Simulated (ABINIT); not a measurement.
# The band structure of AlN

AlN, hexagonal, space group P6₃mc (No. 186), with a = 3.113 Å and c = 4.981 Å. The bands below were computed with PBE in ABINIT (a plane-wave cutoff of 980 eV). Dots are the computed points. Zero is the top of the valence band.

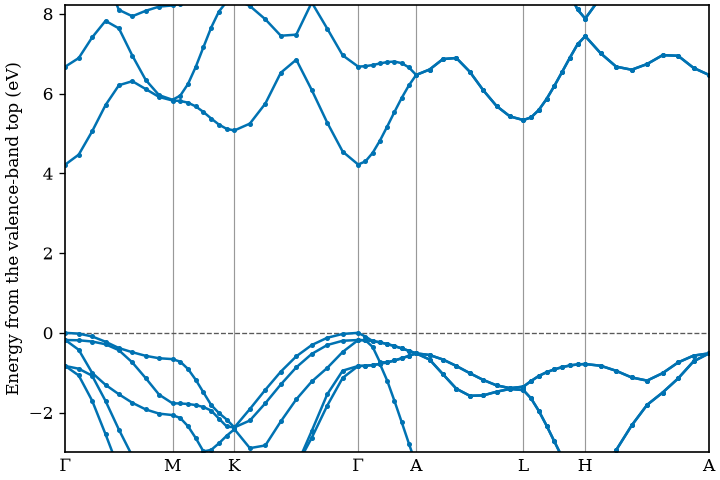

Both band edges lie at Γ on this path. The gap is 4.22 eV and direct on this path, to within 0.01 eV. PBE as a rule gives too small a gap, so the measured one is probably larger.

| point | highest filled (eV) | lowest empty (eV) | difference (eV) |
| --- | --- | --- | --- |
| Γ | 0.00 | 4.22 | 4.22 |
| M | −0.66 | 5.83 | 6.48 |
| K | −2.37 | 5.07 | 7.45 |
| A | −0.51 | 6.47 | 6.98 |
| L | −1.35 | 5.34 | 6.69 |
| H | −0.78 | 7.44 | 8.22 |

Measured cost of this study's runs, whether or not they are used above (ABINIT, PBE, AlN, 4 atoms, cutoff 36 Ha), all on 8 MPI ranks of Arm Neoverse N1, shared host:

| run | k-mesh | wall time |
| --- | --- | --- |
| SCF | 6×6×4 | 9.8 s |
| bands | – | 13 s |

Each time is that of one step. Some steps read the files of earlier runs, which need not all be listed here.
